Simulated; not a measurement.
# Heat capacity of Pb from its phonons

Pb, hexagonal, space group P6₃/mmc (No. 194), with a = 3.473 Å and c = 5.725 Å. The phonons behind the curve were computed with PBEsol from force constants that density-functional perturbation theory gave on 3 × 3 × 2 wavevectors, at the computed lattice constants.

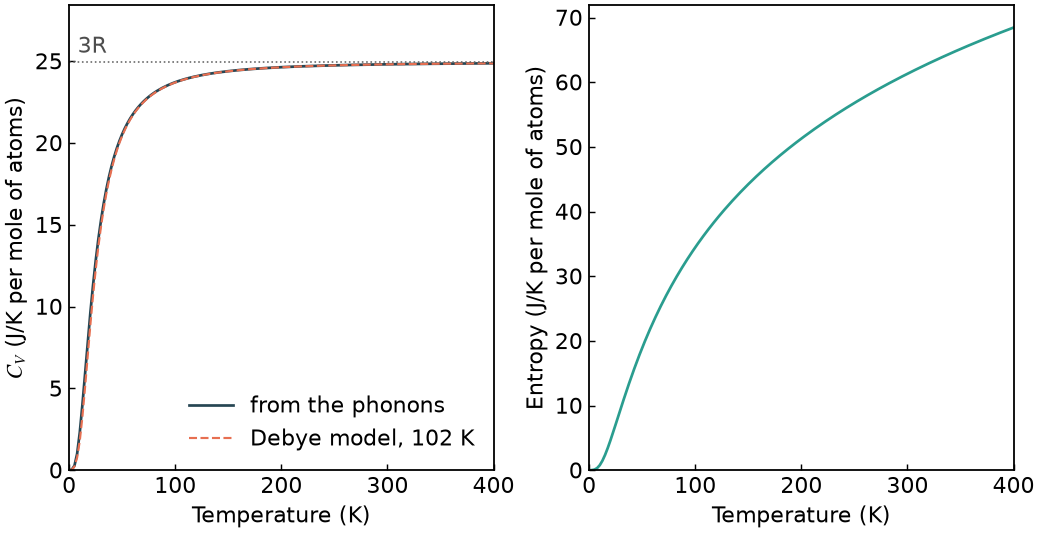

At 300 K the heat capacity is 24.8 J/K per mole of atoms, 99 % of the classical 3R = 24.9. It passes half of the classical value at 24 K. The highest phonon frequency is 81 cm⁻¹, which corresponds to 117 K: far below that temperature the stiffest modes are hardly excited. The dashed line is a Debye model with 102 K, taken from the second moment of the spectrum. It departs most near 15 K, where it is 0.8 J/K lower than the sum over the computed modes. The vibrational entropy at 300 K is 61.3 J/K per mole of atoms. The calculation is harmonic and at constant volume, so a measured heat capacity at constant pressure lies somewhat higher at high temperature.

This is not the usual form of Pb, which has the space group Fm3̄m.

The run (DFPT phonons, PBEsol, Pb, 2 atoms, k-mesh 15×15×8, cutoff 420 eV, q-mesh 3×3×2) took 2.7 min on 4 threads of Arm Neoverse V1, shared host.
